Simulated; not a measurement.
# Ir: a line through an energy map

One line of a two-coordinate grid on Ir (Fm-3m, No. 225; 2 atoms in the cell): amplitude of mode 6 (179 cm⁻¹) is varied, at amplitude of mode 4 (142 cm⁻¹) = −0.103 Å.

Method: DFT PBE, scalar-relativistic, plane waves, PAW.

9 further runs of the same task are left out: 1 that didn't finish, 8 set aside as unsound or not needed.

**What is known from experiment.**

Iridium (fcc metal, Fm-3m): electronic spectra and dielectric response

Iridium is a face-centred cubic metal held together largely by a broad, partly filled 5d band that crosses the Fermi level, so its low-energy optical response joins free-carrier and interband parts. Reflectivity of a sputtered polycrystalline film on oxidised silicon at room temperature, analysed by Kramers–Kronig transformation and Drude–Lorentz fitting, gives a bound-charge dielectric constant at zero frequency of 48 ± 10 [3]. This excludes the Drude term and corresponds to the interband part of a calculated response. Because the crystal is cubic, the film gives the same optical information as a single crystal [3]. The interband absorption peaks include those at 1.0, 1.9, 3.1 and 4.2 eV; they are assigned to transitions from occupied to empty 5d bands with the help of a calculated density of states [3].

Valence-band photoemission on iridium powder places the d-band centre at −3.99 eV relative to the Fermi level [4]. The spectrum samples occupied states only, so a centre taken over the whole d band would lie higher.

The empty 5d states appear at the L₃ edge. The fitted white-line maximum of a powder at room temperature is at 11218.1 ± 0.1 eV [1], while the first derivative for a metal foil gives a threshold of 11215.8 eV [2]. The two mark different points of the edge and need not coincide.

For the metallic component of the 4f₇/₂ and 4f₅/₂ core levels, photoemission gives about 61.0 and 64.0 eV in an anodised Ir(Ni) film on glassy carbon [5], and 60.8 and 63.8 eV in a partly oxidised film grown by atomic layer deposition on NiO/Ni/ZrO₂/n-Si [6]. The spin-orbit splitting is 3.0 eV in both.

Sources

[1] "Spin-Orbit Coupling in Iridium-Based 5d Compounds Probed by X-ray Absorption Spectroscopy" (2012, arXiv:1205.6540)
[2] "Iridium Single Atoms to Nanoparticles: Nurturing the Local Synergy with Cobalt‐Oxide Supported Palladium Nanoparticles for Oxygen Reduction Reaction" (2024, doi:10.1002/advs.202404076)
[3] "Dielectric constants of Ir, Ru, Pt, and IrO2: Contributions from bound charges" (2006, arXiv:cond-mat/0607027)
[4] "Sub-10-nm-sized Au@AuxIr1−x metal-core/alloy-shell nanoparticles as highly durable catalysts for acidic water splitting" (2024, doi:10.1093/nsr/nwae056)
[5] "Oxygen Evolution Reaction at IrO2/Ir(Ni) Film Electrodes Prepared by Galvanic Replacement and Anodization: Effect of Precursor Ni Film Thickness" (2019, doi:10.3390/molecules24112095)
[6] "Atomically dispersed iridium catalysts on silicon photoanode for efficient photoelectrochemical water splitting" (2023, doi:10.1038/s41467-023-36335-0)

The runs below aren't set against these values.

**1. Starting point**

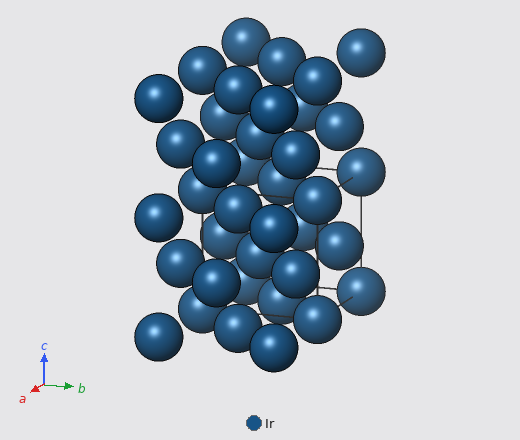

Start, viewed slightly off an axis; iridium blue. 2×1×2 cells are drawn. Atoms on the faces are drawn again on the opposite ones. The cell drawn here is the conventional one.

Structure file:

```
CELL_PARAMETERS angstrom
0.00000 1.93518 1.93518
1.93518 0.00000 1.93518
1.93518 1.93518 0.00000
ATOMIC_POSITIONS crystal
Ir 0.00000 0.00000 0.00000
```

This cell was relaxed beforehand with the same method: volume 14.49 Å³/atom, gap on the mesh none (metal).

**2. The scan**

The energy is mapped over two normal modes frozen in (zone-centre modes of the cell shown, which folds in the wave vector (0, 1/2, 1/2) of the primitive cell).

The axes are (1) amplitude of mode 4 (142 cm⁻¹), largest displacement: 11 values from −0.103 Å; (2) amplitude of mode 6 (179 cm⁻¹), largest displacement: 11 values from −0.115 Å.

Nothing else is relaxed (the cell and all other modes fixed). Energies count from the relaxed high-symmetry cell. Points are written as (first, second).

The modes come from a phonon run on the reference cell, made beforehand.

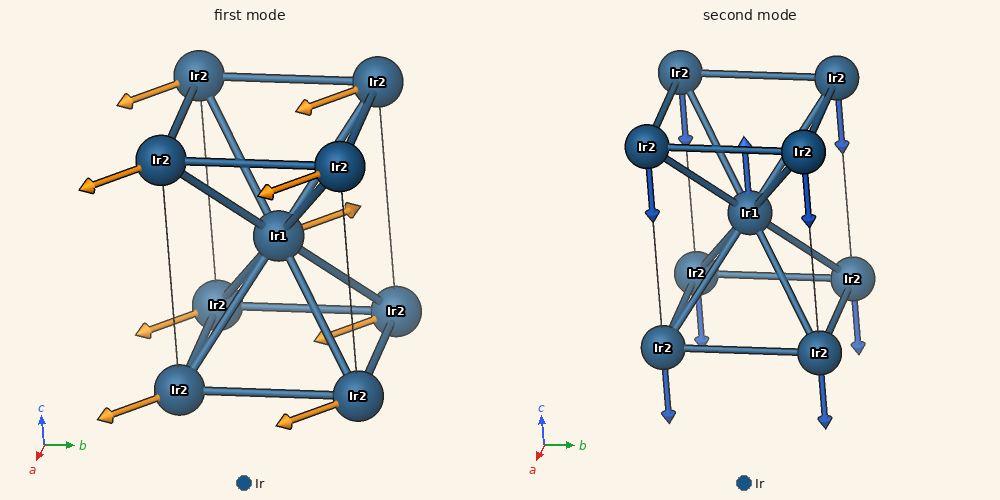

The reference structure; its two panels give the patterns of the first and the second mode as arrows.

The patterns, per unit of each coordinate (Å):

| atom | x1 | y1 | z1 | x2 | y2 | z2 |
| --- | --- | --- | --- | --- | --- | --- |
| Ir1 | 0.000 | 1.000 | 0.000 | 1.000 | 0.000 | 0.000 |
| Ir2 | 0.000 | -1.000 | 0.000 | -1.000 | 0.000 | 0.000 |

**3. The run at (−0.103 Å, −0.115 Å)**

File input.yaml:

```yaml
crystal:
  lattice:
    - [0.0, -1.9351816027, -1.9351816027]
    - [0.0, 1.9351816027, -1.9351816027]
    - [3.8703632054, 0.0, 0.0]
  atoms:
    - { symbol: Ir, position: [0.5266124895, 0.4733875105, 0.4702870263] }
    - { symbol: Ir, position: [-0.0266124895, 0.0266124895, 0.0297129737] }
basis:
  ecutwfc: 420
kpoints:
  mp_grid: { grid: [16, 16, 12] }
hamiltonian:
  xc: pbe
  pseudopotentials: { kind: paw, paw: { folder: soft_1 } }
scf:
  occupations: { method: gaussian, width: 0.15 }
output:
  forces: true
  stress: true
  eigenvalues: true
```

On the command line:

```
$ dft run input.yaml --threads 2 --pin off --max-ram 4096MiB --backend cpu --events-out ev --progress --plain --runs-dir out
```

Standard output (excerpt; [...] marks lines left out):

```text
Warning: RAYON_NUM_THREADS=2 ignored (pool sized by the plan → 2); use --threads N
[...]
Pseudopotentials: kind: paw
Pseudopotential: Ir, paw, valence charge 17, recommended cutoff 420 eV (normal), <dir>
Functional definition: PBE
[...]
Crystal: 2 atoms, lattice volume = 28.988 Å³
Basis set: ecut = 420 eV, 569 PW (Γ), exchange–correlation on 40×40×54 points (8 copies of the dense FFT grid, shifted against one another)
Bands: 21, of which v1, the nominal top of the filled ones, is band 17 counted from 1 (16 counted from 0)
Symmetry: 4 space group operations
Space group: C2/m (ITA 12), of the structure as read, at distance tolerance 3.1e-5 Å
k-points: 826 of 3072
[...]
SCF iter   1: F=—  HF=-23873.327671 eV  |F-HF|=—  |Δ(HF+E_count)|=         —  Δρ=4.89e-2  dr2=5.70e-1  ethr=3.10e-3  ⟨swp⟩=4.5  Hψ=66716  notcnv=0
[...]
SCF iter   7: F=-23873.147725 eV  HF=-23873.147725 eV  |F-HF|=3.97e-10  |Δ(HF+E_count)|=   7.15e-7  Δρ=1.29e-5  dr2=2.49e-8  ethr=2.94e-10  ⟨swp⟩=3.7  Hψ=76484  notcnv=0
[...]
SCF converged after 7 iterations
Free energy (F): -23873.147725 eV
[...]
E sigma→0 (E₀):  -23873.135821 eV
Entropy (-TS):   -0.023807 eV (-11.903 meV/atom)
Fermi energy:    25.150036 eV
[...]
--- Forces (eV/Å), atoms counted from 1 ---
  atom   1  Ir     3.41184239     2.01434245     0.00000000
  atom   2  Ir    -3.41184239    -2.01434245     0.00000000
[...]
--- Stress (GPa, compression-positive) ---
       18.272879      14.936692       0.000000
       14.936692      16.475018       0.000000
        0.000000       0.000000       6.803289
  P = ⅓ Tr σ = 13.8504 GPa (138.504 kbar)
--- Band table (eV; the first three rows and the last of 826) ---
  k-point 0: bands = ["-67.8677", "-67.7496", "-25.1045", "-24.6077", "-24.5968", "-24.2795", "-24.2703", "-24.2440", "14.1584", "17.2645", "17.7106", "20.9461", "21.0100", "21.6435", "23.4738", "23.7800", "25.7225", "26.0899", "26.5771", "27.3759", "34.6985"]
[...]
```

Run time: 21 s. Hardware: 2 threads of Arm Neoverse N1, shared host; peak memory 0.62 GiB.

That is 525 meV from the zero.

**4. Grid point (−0.103 Å, −0.092 Å)**

input.yaml, as its differences from that of step 3:

```diff
@@ -6,4 +6,4 @@
   atoms:
-    - { symbol: Ir, position: [0.5266124895, 0.4733875105, 0.4702870263] }
-    - { symbol: Ir, position: [-0.0266124895, 0.0266124895, 0.0297129737] }
+    - { symbol: Ir, position: [0.5266124895, 0.4733875105, 0.4762296211] }
+    - { symbol: Ir, position: [-0.0266124895, 0.0266124895, 0.0237703789] }
 basis:
```

On the command line:

```
$ dft run input.yaml --threads 2 --pin off --max-ram 4096MiB --backend cpu --events-out ev --progress --plain --runs-dir out
```

Standard output (excerpt; [...] marks lines left out):

```text
[...]
SCF converged after 8 iterations
Free energy (F): -23873.287222 eV
[...]
E sigma→0 (E₀):  -23873.275752 eV
Entropy (-TS):   -0.022939 eV (-11.469 meV/atom)
Fermi energy:    25.118891 eV
[...]
--- Forces (eV/Å), atoms counted from 1 ---
  atom   1  Ir     2.65887682     1.83212194     0.00000000
  atom   2  Ir    -2.65887682    -1.83212194     0.00000000
[...]
--- Stress (GPa, compression-positive) ---
       14.231324      11.929018       0.000000
       11.929018      12.682220       0.000000
        0.000000       0.000000       3.584303
  P = ⅓ Tr σ = 10.1659 GPa (101.659 kbar)
--- Band table (eV; the first three rows and the last of 826) ---
  k-point 0: bands = ["-67.8582", "-67.7516", "-25.0750", "-24.5923", "-24.5706", "-24.2797", "-24.2710", "-24.2545", "14.1589", "17.3014", "17.8130", "21.0052", "21.0682", "21.5737", "23.5422", "23.8650", "25.7375", "26.1027", "26.5436", "27.1501", "34.8622"]
[...]
```

It took 23 s on 2 threads of Arm Neoverse N1, shared host; peak memory 0.62 GiB.

On the map this point reads 386 meV.

**5. Changing settings: accuracy high, ecutwfc left out**

input.yaml, as its differences from that of step 4:

```diff
@@ -8,4 +8,2 @@
     - { symbol: Ir, position: [-0.0266124895, 0.0266124895, 0.0237703789] }
-basis:
-  ecutwfc: 420
 kpoints:
@@ -19,3 +17,4 @@
   forces: true
+  eigenvalues: true
   stress: true
-  eigenvalues: true
+accuracy: high
```

On the command line:

```
$ dft run input.yaml --threads 2 --pin off --max-ram 4096MiB --backend cpu --events-out ev --progress --plain --runs-dir out
```

Standard output (excerpt; [...] marks lines left out):

```text
Warning: RAYON_NUM_THREADS=2 ignored (pool sized by the plan → 2); use --threads N
[...]
[... 3 set-up lines as earlier in the session ...]
[...]
Crystal: 2 atoms, lattice volume = 28.988 Å³
Basis set: ecut = 420 eV, 569 PW (Γ), exchange–correlation on 48×48×60 points (8 copies of the dense FFT grid, shifted against one another)
Bands: 21, of which v1, the nominal top of the filled ones, is band 17 counted from 1 (16 counted from 0)
[... 2 set-up lines as earlier in the session ...]
k-points: 826 of 3072
[...]
SCF iter   1: F=—  HF=-23873.458010 eV  |F-HF|=—  |Δ(HF+E_count)|=         —  Δρ=4.88e-2  dr2=5.45e-1  ethr=3.10e-3  ⟨swp⟩=4.4  Hψ=66362  notcnv=0
[...]
SCF iter   9: F=-23873.287222 eV  HF=-23873.287222 eV  |F-HF|=0.00e0  |Δ(HF+E_count)|=  1.31e-10  Δρ=4.55e-7  dr2=1.41e-11  ethr=1.00e-12  ⟨swp⟩=3.1  Hψ=73971  notcnv=0
[...]
SCF converged after 9 iterations
Free energy (F): -23873.287222 eV
[...]
E sigma→0 (E₀):  -23873.275752 eV
Entropy (-TS):   -0.022939 eV (-11.469 meV/atom)
Fermi energy:    25.118889 eV
[...]
--- Forces (eV/Å), atoms counted from 1 ---
  atom   1  Ir     2.65888954     1.83211753     0.00000000
  atom   2  Ir    -2.65888954    -1.83211753     0.00000000
[...]
--- Stress (GPa, compression-positive) ---
       14.231317      11.929063       0.000000
       11.929063      12.682215       0.000000
        0.000000       0.000000       3.584252
  P = ⅓ Tr σ = 10.1659 GPa (101.659 kbar)
--- Band table (eV; the first three rows and the last of 826) ---
  k-point 0: bands = ["-67.8582", "-67.7516", "-25.0750", "-24.5923", "-24.5706", "-24.2797", "-24.2710", "-24.2545", "14.1589", "17.3014", "17.8130", "21.0052", "21.0682", "21.5737", "23.5422", "23.8650", "25.7375", "26.1027", "26.5436", "27.1501", "34.8622"]
[...]
```

It took 27 s on 2 threads of Arm Neoverse N1, shared host; peak memory 0.63 GiB.

| run | ending | energy change | pressure (GPa) | gap (eV) | force (eV/Å) | cycles | time |
| --- | --- | --- | --- | --- | --- | --- | --- |
| step 4 | converged | 0 | 10.2 | 0.00 | 3.23 | 8 | 23 s |
| variant | converged | 0.0 meV/atom | 10.2 | 0.00 | 3.23 | 9 | 27 s |

The changed input (accuracy level) leaves the energy the same to the digits printed.

**6. The run at (−0.103 Å, −0.069 Å)**

input.yaml, as its differences from that of step 4:

```diff
@@ -6,4 +6,4 @@
   atoms:
-    - { symbol: Ir, position: [0.5266124895, 0.4733875105, 0.4762296211] }
-    - { symbol: Ir, position: [-0.0266124895, 0.0266124895, 0.0237703789] }
+    - { symbol: Ir, position: [0.5266124895, 0.4733875105, 0.4821722158] }
+    - { symbol: Ir, position: [-0.0266124895, 0.0266124895, 0.0178277842] }
 basis:
```

On the command line:

```
$ dft run input.yaml --threads 2 --pin off --max-ram 4096MiB --backend cpu --events-out ev --progress --plain --runs-dir out
```

Standard output (excerpt; [...] marks lines left out):

```text
[...]
SCF converged after 8 iterations
Free energy (F): -23873.392659 eV
[...]
E sigma→0 (E₀):  -23873.381607 eV
Entropy (-TS):   -0.022103 eV (-11.052 meV/atom)
Fermi energy:    25.090411 eV
[...]
--- Forces (eV/Å), atoms counted from 1 ---
  atom   1  Ir     1.92926278     1.68524984     0.00000000
  atom   2  Ir    -1.92926278    -1.68524984     0.00000000
[...]
--- Stress (GPa, compression-positive) ---
       10.923935       8.934359       0.000000
        8.934359       9.865412       0.000000
        0.000000       0.000000       1.176625
  P = ⅓ Tr σ = 7.3220 GPa (73.220 kbar)
--- Band table (eV; the first three rows and the last of 826) ---
  k-point 0: bands = ["-67.8508", "-67.7529", "-25.0524", "-24.5799", "-24.5502", "-24.2796", "-24.2718", "-24.2625", "14.1592", "17.3313", "17.8931", "21.0601", "21.1142", "21.5121", "23.5996", "23.9325", "25.7478", "26.1114", "26.5181", "26.9680", "34.9960"]
[...]
```

It took 26 s on 2 threads of Arm Neoverse N1, shared host; peak memory 0.62 GiB.

That is 280 meV from the zero.

(Continued in part 2 of 2.)
